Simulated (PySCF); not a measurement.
# C2H4Cl2 (SMILES CC(Cl)Cl): PBE/cc-pVDZ

Aim: the energy change on altering one bond length of C2H4Cl2 at PBE/cc-pVDZ, from 2 runs. Input form: a Python script.

Program for the calculation: PySCF 2.14.0.

1 further run of the same task is left out (set aside as unsound or not needed).

**Measured values to compare with.**

From NIST CCCBDB, for the gas: dipole moment 2.06 D.

The runs below are set against these values where they give the same quantity.

## (1) The system as given

The species is C2H4Cl2 (8 atoms), meant as a singlet with charge 0. SMILES: `CC(Cl)Cl`. Geometry: relaxed at PBE0-D4/def2-TZVP.

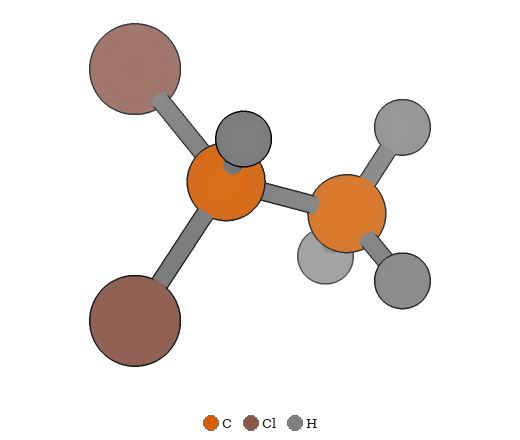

The structure, seen from a chosen angle (carbon orange, chlorine brown, hydrogen grey).

## (2) The energy at PBE/cc-pVDZ

The input, job.py:

```python
from pyscf import gto, dft

molecule = gto.M(
    atom='''
C        0.213020       0.798120      -0.002120
C       -0.185930      -0.645420       0.131760
Cl       1.107800      -1.715690      -0.450970
Cl      -1.697540      -0.967710      -0.745710
H        0.389570       1.047800      -1.048450
H       -0.583060       1.435840       0.385990
H        1.127130       0.979860       0.565730
H       -0.370980      -0.932790       1.163760
''',
    max_memory=1860,
    basis='cc-pvdz',
    charge=0,
    verbose=4,
    spin=0,
)

myscf = dft.RKS(molecule, xc='pbe')
myscf.conv_tol = 1e-10
myscf.grids.level = 5
myscf.kernel()
if not myscf.converged:
    myscf = myscf.newton().run(myscf.mo_coeff, myscf.mo_occ)

etot = myscf.e_tot
print('E = %.10f Eh' % etot)
```

Launch:

```
$ OMP_NUM_THREADS=1 python job.py
```

Log:

```text
PySCF version 2.14.0

[... 79 lines left out ...]
converged SCF energy = -998.543482405893
E = -998.5434824059 Eh
```

It took 18 s on 1 thread of Intel Xeon at 2.70GHz, shared host; peak memory 0.43 GiB.

## (3) The distorted shape at the same level

The input, calc.py:

```python
from pyscf import gto, dft

mol = gto.M(
    atom='''
C     -0.061233     0.743594    -0.172487
C     -0.460183    -0.699946    -0.038607
Cl     0.833547    -1.770216    -0.621337
Cl    -1.971793    -1.022236    -0.916077
H      0.115317     0.993274    -1.218817
H     -0.857313     1.381314     0.215623
H      1.127130     0.979860     0.565730
H     -0.645233    -0.987316     0.993393
''',
    charge=0,
    max_memory=1860,
    basis='cc-pvdz',
    spin=0,
    verbose=3,
)

mf = dft.RKS(mol)
mf.xc = 'pbe'
mf.grids.level = 5
mf.conv_tol = 1e-10
mf.kernel()
if not mf.converged:
    mf = mf.newton().run(mf.mo_coeff, mf.mo_occ)

e_final = mf.e_tot
print('E(%s) = %.9f' % ('PBE', e_final))
```

Launch:

```
$ OMP_NUM_THREADS=1 python calc.py
```

Log:

```text
converged SCF energy = -998.510930857671
E(PBE) = -998.510930858
```

Run time: 19 s. Hardware: 1 thread of Intel Xeon at 2.70GHz, shared host; peak memory 0.43 GiB.

## (4) What came out

At PBE/cc-pVDZ:

| quantity | value |
| --- | --- |
| first shape: total energy | -998.54348 Eh |
| first shape: dipole moment | 1.98 D |
| first shape: HOMO energy | -7.05 eV |
| first shape: LUMO energy | -0.72 eV |
| first shape: HOMO–LUMO gap | 6.34 eV |
| distorted shape: total energy | -998.51093 Eh |
| distorted shape: dipole moment | 1.81 D |
| distorted shape: HOMO energy | -7.06 eV |
| distorted shape: LUMO energy | -0.78 eV |
| distorted shape: HOMO–LUMO gap | 6.28 eV |
| energy change with the C1–H7 bond stretched from 1.091 to 1.419 Å | 0.886 eV |

In words: With the C1–H7 bond stretched from 1.091 to 1.419 Å the energy rises by 0.89 eV (20.4 kcal/mol). The first shape isn't relaxed at this level, so the change isn't measured from a minimum. The measured dipole moment is 2.06 D (NIST CCCBDB); the computed value is 0.08 D (4 %) too low. Mulliken charges (distorted shape) run from -0.18 on C2 to +0.11 on H8.
